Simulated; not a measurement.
# Optical response of a layer of TiBr (model structure), part 2 of 2

Wanted: the polarisability per area and the absorbance of a TiBr (model structure) sheet. The structure is a model built here, which may or may not match a known phase.

DFT, PBE, plane-wave PAW, default files, scalar-relativistic, independent-particle optical response without local fields.

So far: Starting point; Relaxation.

## 3. Ground state and bands

First the ground state: is it a metal or has it a gap?

This step: DFT, PBE, plane-wave PAW, default files, scalar-relativistic, ground state.

The cell differs from the one that the last finished run ended in (c 35.444 → 20.610 Å).

Contents of input.yaml:

```yaml
crystal:
  lattice:
    - [5.8015727569, -0.0104449316, 0.0]
    - [-2.8971809034, 1.6796499046, 0.0]
    - [0.0, 0.0, 20.61]
  atoms:
    - { symbol: Br, position: [0.3328467138, -0.0014598561, 0.6359941202] }
    - { symbol: Br, position: [0.3327411912, 0.9982235761, 0.3640058798] }
    - { symbol: Ti, position: [-0.0005220075, -0.0015660201, 0.5506887228] }
    - { symbol: Ti, position: [0.6661099125, 0.9983297401, 0.4493112772] }
kpoints:
  mp_grid: { grid: [16, 16, 1] }
  band_path:
    path:
      - [0.0, 0.0, 0.0]
      - [-1.00020383, 0.33340128, 0.0]
      - [0.00020383, -0.33340128, 0.0]
      - [0.5, -0.5, 0.0]
      - [0.0, 0.0, 0.0]
    npoints: 15
scf:
  occupations: { method: fermi_dirac, width: 0.05 }
  n_extra_bands: 8
hamiltonian:
  xc: pbe
  pseudopotentials: { kind: paw }
output:
  forces: true
  stress: true
  populations: true
  write_bands: true
  write_density: true
  write_potential: true
  elf: true
  volumetric_format: npy
```

Started as:

```sh
$ dft run input.yaml --threads 4 --pin off --max-ram 8192MiB --backend cpu --events-out ev --progress --plain --runs-dir out
```

Numbers of over 12 decimals in the logs are rounded to 6 here.

What it wrote:

```text
[...]
Crystal: 4 atoms, lattice volume = 200.213 Å³
Basis set: ecut = 420 eV, 3993 PW (Γ), exchange–correlation on 80×48×288 points (8 copies of the dense FFT grid, shifted against one another)
Bands: 27, of which v1, the nominal top of the filled ones, is band 19 counted from 1 (18 counted from 0)
Symmetry: 4 space group operations
[...]
k-points: 73 of 256
[...]
SCF iter   1: F=—  HF=-10569.056211 eV  |F-HF|=—  |Δ(HF+E_count)|=         —  Δρ=2.95e-3  dr2=1.39e-2  ethr=1.77e-3  ⟨swp⟩=9.3  Hψ=11295  notcnv=0
[...]
SCF iter   7: F=-10569.058463 eV  HF=-10569.058463 eV  |F-HF|=7.10e-8  |Δ(HF+E_count)|=   2.72e-7  Δρ=3.88e-6  dr2=1.86e-8  ethr=2.63e-10  ⟨swp⟩=15.3  Hψ=16469  notcnv=0
SCF 1 converged in 7 iterations: F = -10569.058463 eV  dr2 = 1.86e-8
[...]
NSCF: frozen V_eff on 61 k-points
WARN: The input density's exchange-correlation potential varies sharply where the density is thin. Do not read a vacuum level from v_tot or v_xc, or from such a field of the output density. On a cell that repeats whose density bears no net charge and no dipole along the vacuum's axis use v_es (v_loc + v_h of the components); under efield.dipole_correction with no amplitude use v_es + v_field, which holds any external [...]
SCF converged after 7 iterations
Free energy (F): -10569.058463 eV
[...]
Internal energy: -10569.049856 eV  (E = F + TS)
E sigma→0 (E₀):  -10569.054159 eV
Entropy (-TS):   -0.008607 eV (-2.152 meV/atom)
Fermi energy:    1.963775 eV
[...]
--- Forces (eV/Å), atoms counted from 1 ---
  atom   1  Br    -0.00008788     0.00015292     0.00201857
  atom   2  Br     0.00008788    -0.00015292    -0.00201857
  atom   3  Ti     0.00006166    -0.00010728    -0.00490023
  atom   4  Ti    -0.00006166     0.00010728     0.00490023
  max |Σ_I F_I| component: 0.00e0 eV/Å
--- Stress (GPa, compression-positive) ---
       -0.000909      -0.004970      -0.000291
       -0.004970       0.004883       0.000506
       -0.000291       0.000506       0.000888
  P = ⅓ Tr σ = 0.0016 GPa (0.016 kbar)
--- Band table (eV; the first three rows and the last of 73) ---
  k-point 0: bands = [... 15 lower, -0.8177, -0.1956, 0.7339, 2.0670, 2.0699, 2.6059, 2.6074, 2.6956, ... 4 higher]
  k-point 1: bands = [... 15 lower, -0.9553, -0.0344, 0.7517, 1.8382, 2.0359, 2.6423, 2.6812, 2.7817, ... 4 higher]
  k-point 2: bands = [... 15 lower, -1.3853, 0.1173, 0.7509, 1.4533, 2.2016, 2.6247, 2.8034, 2.8990, ... 4 higher]
  k-point 72: bands = [... 15 lower, -1.7817, 0.3134, 0.8236, 0.9220, 2.2676, 2.5419, 3.6989, 3.8430, ... 4 higher]
--- Löwdin populations: 4 sites ---
  site symbol       q [e]
     0     Br      7.1669
     1     Br      7.1669
     2     Ti     11.6483
     3     Ti     11.6483
  spilling = 0.009725 (of n_electrons = 38.000000)
```

It took 4.4 s on 4 threads of Intel Xeon 6975P-C (Granite Rapids), shared host; peak memory 0.92 GiB.

Reading the cycles: dr2 is the Hartree energy of the density residual (eV), the measure of convergence; HF is the Harris–Foulkes estimate of the energy, which meets the free energy F at convergence.

This run has no spin polarisation, although Ti can carry a moment.

This step gave:

```
free energy         : -10569.0585 eV
Fermi energy        : 1.964 eV
electrons           : 38
symmetry operations : 4
gap on the path     : 0 eV
```

There are states at the Fermi level within the smearing, so the occupations stay smeared and the carriers get a Drude term.

The electronic bands at the labelled points (eV, zero at the Fermi level; # counts the bands kept):

```
point     #6     #7     #8     #9   #10   #11   #12   #13
    Γ  -2.78  -2.16  -1.23   0.10  0.11  0.64  0.64  0.73
    X  -4.75  -1.48  -0.96  -0.96  0.95  0.95  1.48  1.63
   A1  -4.75  -1.48  -0.96  -0.96  0.95  0.95  1.48  1.63
    Y  -3.75  -1.65  -1.14  -1.04  0.30  0.58  1.74  1.88
    Γ  -2.78  -2.16  -1.23   0.10  0.11  0.64  0.64  0.73
```

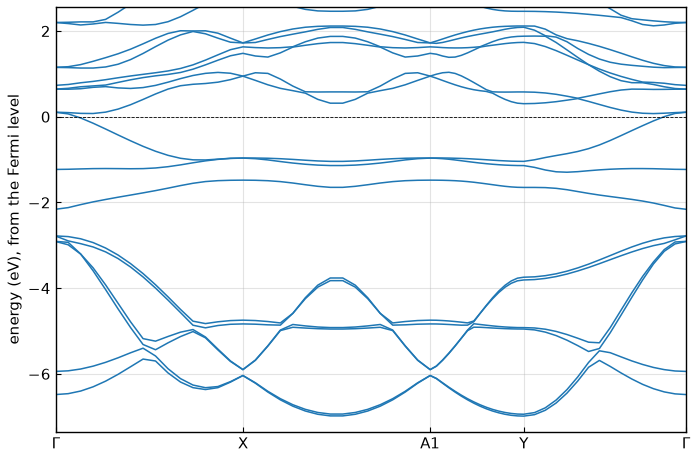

Electronic bands along the path.

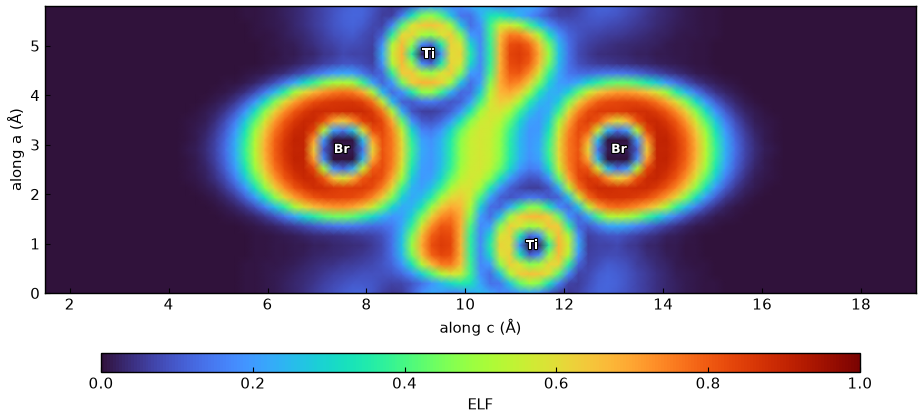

ELF in the ca plane at fractional y = 0.998, with atoms of Br and Ti within 0.2 Å of it. It is the smooth field of the valence electrons, not physical close to the nuclei. The map starts off the cell's origin, so that atoms lie inside it. The far vacuum is left out of the map.

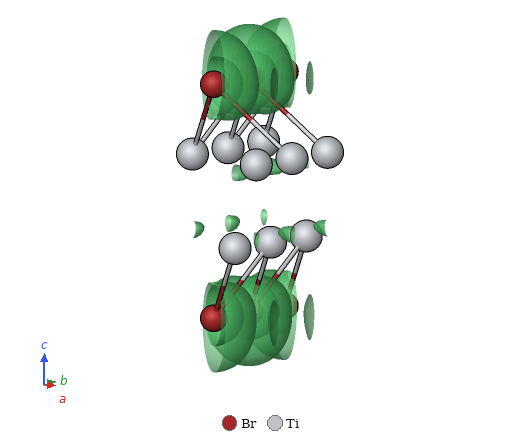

Surface of ELF = 0.82. 1×2×1 cells are drawn. Bonds to atoms that aren't drawn are left out.

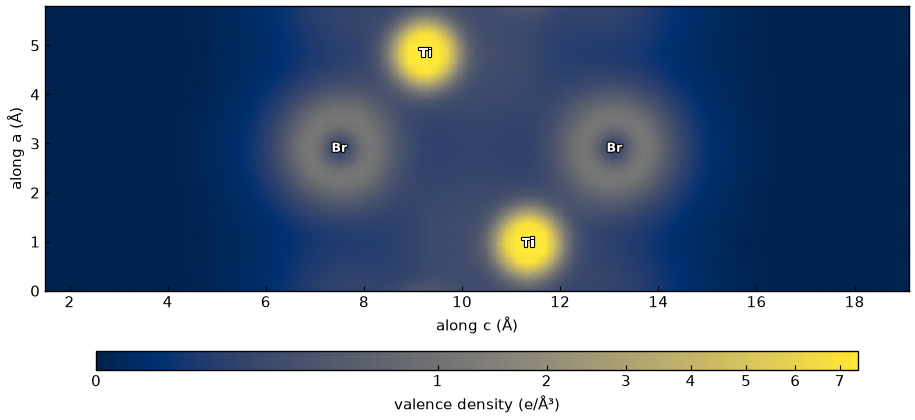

Valence density in the ca plane at fractional y = 0.998, with atoms of Br and Ti within 0.2 Å of it. It is the smooth field of the valence electrons, not physical close to the nuclei. The map starts off the cell's origin, so that atoms lie inside it. The colour scale is stretched toward low values. The far vacuum is left out of the map.

## 4. Spectrum

The spectrum is a sum over vertical transitions between filled and empty bands at the fixed density, so many empty bands are needed.

This step: DFT, PBE, plane-wave PAW, default files, scalar-relativistic, independent-particle optical response without local fields.

input.yaml, the sections that differ from step 3:

```yaml
kpoints:
  mp_grid: { grid: [21, 21, 1] }
scf:
  occupations: { method: fermi_dirac, width: 0.05 }
output:
  optics:
    e_range: [0, 15]
    de: 0.05
    sigma: 0.15
    drude_damping: 0.05
    nscf_kmesh: { grid: [36, 36, 1] }
    bands: { spectra_wanted_up_to: 15 }
# crystal, hamiltonian: as in step 3
```

What it wrote:

```text
[...]
Crystal: 4 atoms, lattice volume = 200.213 Å³
Basis set: ecut = 420 eV, 3993 PW (Γ)
Bands: 23, of which v1, the nominal top of the filled ones, is band 19 counted from 1 (18 counted from 0)
Symmetry: 4 space group operations
[...]
k-points: 121 of 441
[...]
SCF iter   1: F=—  HF=-10569.058187 eV  |F-HF|=—  |Δ(HF+E_count)|=         —  Δρ=2.97e-3  dr2=1.45e-2  ethr=1.77e-3  ⟨swp⟩=6.9  Hψ=14197  notcnv=0
[...]
SCF iter  10: F=-10569.058528 eV  HF=-10569.058528 eV  |F-HF|=1.09e-11  |Δ(HF+E_count)|=  1.13e-10  Δρ=6.14e-8  dr2=7.29e-12  ethr=1.00e-12  ⟨swp⟩=2.9  Hψ=10444  notcnv=0
SCF 1 converged in 10 iterations: F = -10569.058528 eV  dr2 = 7.29e-12
[...]
WARN: output.optics: on 8 of the rows wanted, those up to 15.000 eV, the energy-loss function is not bounded in the bands left out, and is left empty along some axis. In full: what the bands over the 80 summed would add to eps1, eps2 and the energy-loss function is held between a lower and an upper bound (7 Lanczos steps). eps1, eps2 and their loss function (loss_summed_bands) are given on every row as the summed ban [...]
SCF converged after 10 iterations
Free energy (F): -10569.058528 eV
[...]
Internal energy: -10569.049948 eV  (E = F + TS)
E sigma→0 (E₀):  -10569.054238 eV
Entropy (-TS):   -0.008580 eV (-2.145 meV/atom)
Fermi energy:    1.963354 eV
[...]
--- Band table (eV; the first three rows and the last of 121) ---
  k-point 0: bands = [... 15 lower, -0.8176, -0.1956, 0.7339, 2.0670, 2.0700, 2.6059, 2.6074, 2.6957]
  k-point 1: bands = [... 15 lower, -0.8965, -0.0775, 0.7469, 1.9206, 2.0383, 2.6203, 2.6669, 2.7608]
  k-point 2: bands = [... 15 lower, -1.1441, 0.0486, 0.7548, 1.6386, 2.0863, 2.6561, 2.7210, 2.8400]
  k-point 120: bands = [... 15 lower, -1.7770, 0.3134, 0.7992, 0.9437, 2.2703, 2.5389, 3.6842, 3.8446]
```

Elapsed: 2.1 min, on 4 threads; peak memory 5.1 GiB; 6.9 min of CPU time.

Numbers from this step:

* strongest absorbance peak: 10.61 eV
* peak absorbance: 19.72 %
* bands summed: 80
* spectra valid up to: 22.02 eV
* program's estimate of the k-sum error in Im epsilon: 0.02 %
* electrons in the f-sum: 27.57

The absorbance of the free sheet has structure finer than the step of the table below, so its rows give means over 0.5 eV, whole bins alone (the curve runs from 0.3 to 15 eV). Peaks (eV: height): E ∥ x 2.20: 18.2, 3.55: 11.4, 4.10: 18.8, 9.10: 18.2, 10.60: 19.7, 11.40: 17.6, 12.75: 15.6; E ∥ y 2.20: 18.2, 3.55: 11.4, 4.10: 18.8, 9.10: 18.2, 10.60: 19.7, 11.40: 17.6, 12.75: 15.6.

The absorbance of the free sheet by photon energy; means over each step:

```
photon energy (eV)  E ∥ x (%)  E ∥ y (%)
               1.0       4.03       4.03
               1.5       5.83       5.83
               2.0       14.9       14.9
               2.5       10.2       10.2
               3.0       10.4       10.4
               3.5       10.3       10.3
               4.0       14.9       14.9
               4.5       10.5       10.5
               5.0       9.03       9.03
               5.5       8.83       8.83
               6.0       7.20       7.20
               6.5       8.34       8.33
               7.0       8.26       8.26
               7.5       7.58       7.58
               8.0       8.11       8.11
               8.5       11.4       11.4
               9.0       16.6       16.6
               9.5       14.6       14.6
              10.0       17.5       17.5
              10.5       19.1       19.1
              11.0       15.6       15.7
              11.5       15.9       15.9
              12.0       12.5       12.5
              12.5       14.2       14.2
              13.0       14.5       14.5
              13.5       12.1       12.1
              14.0       9.93       9.93
              14.5       8.52       8.52
```

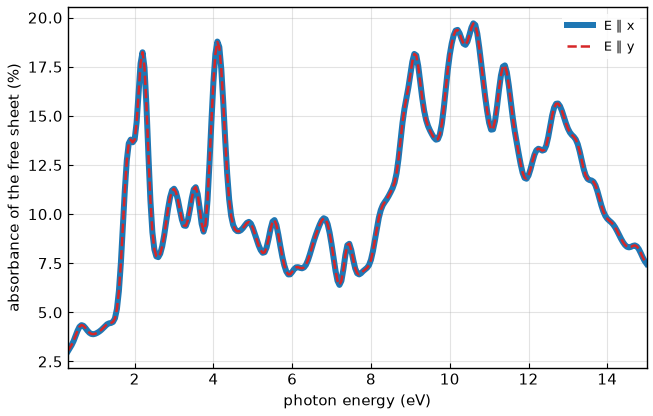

Absorbance of the free sheet, plotted against photon energy.

The Im polarisability per area has structure finer than the step of the table below, so its rows give means over 1 eV, whole bins alone (the curve runs from 0.3 to 15 eV). Peaks (eV: height): E ∥ x 2.2: 16.1, 4.1: 8.98, 9.1: 3.88; E ∥ y 2.2: 16.1, 4.1: 8.97, 9.1: 3.88.

Im polarisability per area against photon energy; means over each step:

```
photon energy (eV)  E ∥ x (Å)  E ∥ y (Å)
                 1       7.49       7.50
                 2       11.2       11.1
                 3       5.69       5.69
                 4       5.99       5.99
                 5       3.12       3.12
                 6       2.22       2.22
                 7       2.07       2.07
                 8       1.84       1.84
                 9       3.14       3.14
                10       3.24       3.24
                11       2.97       2.97
                12       2.02       2.02
                13       2.02       2.02
                14       1.27       1.27
```

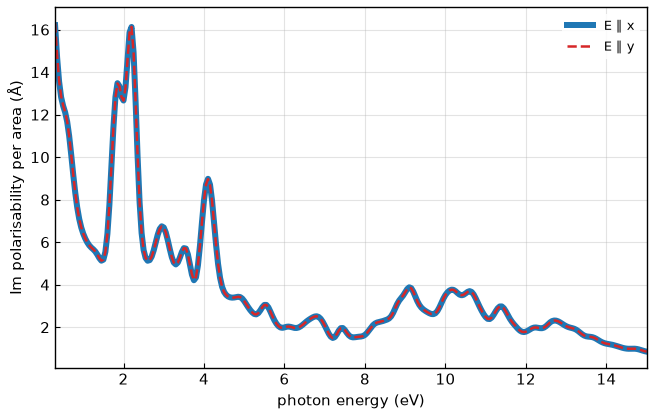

Im polarisability per area, plotted against photon energy.

The Re polarisability per area by photon energy:

```
photon energy (eV)  E ∥ x (Å)  E ∥ y (Å)
                 1       6.73       6.72
                 2       6.25       6.25
                 3      0.826      0.833
                 4       2.42       2.40
                 5      -1.06      -1.06
                 6     -0.218     -0.218
                 7     -0.357     -0.356
                 8       1.09       1.09
                 9       1.06       1.06
                10      0.526      0.525
                11      -1.32      -1.32
                12      -1.12      -1.12
                13      -1.53      -1.53
                14      -1.61      -1.61
                15      -1.39      -1.39
```

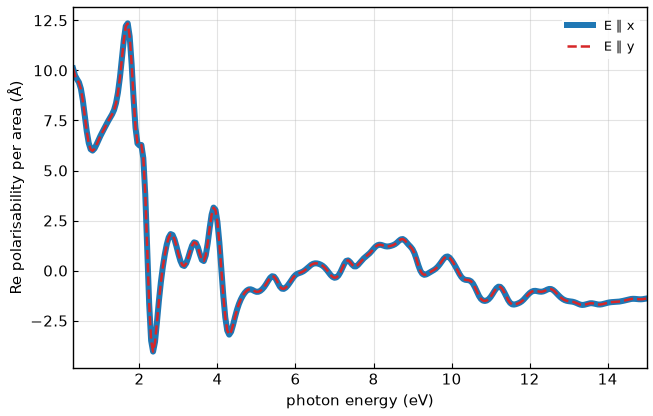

Re polarisability per area against photon energy.

## 5. Outcome

| Quantity | Value |
| --- | --- |
| gap on the path | 0 eV |
| strongest absorbance peak | 10.6 eV |
| peak absorbance | 19.7 % |

**Reading.** At this level (PBE, independent particles) the TiBr sheet is metallic or nearly so and absorbs 17.5 % of green light at normal incidence (E ∥ x). In the base run the highest peak of the absorbance, the carriers’ rise at the lowest energies apart, is 19.7 % of normally incident light, at 10.61 eV (E ∥ x, up to 15 eV). The carriers' damping of 0.05 eV is typed, not computed; it shapes the response at the lowest energies. The run has no spin polarisation; magnetic order or correlation, untested here, could change the spectrum. In the base run the cell is 20.6 Å high, and the in-plane polarisability is (ε − 1) times that height over 4π; a run in another cell uses its own height. Bands touch or overlap by little at this level, so the carriers are few and their weight hangs on smearing, mesh and functional. The Fermi-Dirac width of 0.05 eV acts as an electron temperature of 580 K in the carriers' term. Besides steps told in other documents, this task had 1 step that ran out of time; those not told in a step above aren't shown.

[Logs are printed without paths, hosts, clocks, repeated set-up lines and the standing remarks that a program may print on its own settings, such as how far it seeks lower states.]

[Hosts, paths, dates, database ids (printed as entryN), source tags and the programs' standing remarks are cut or masked in the printed files.]
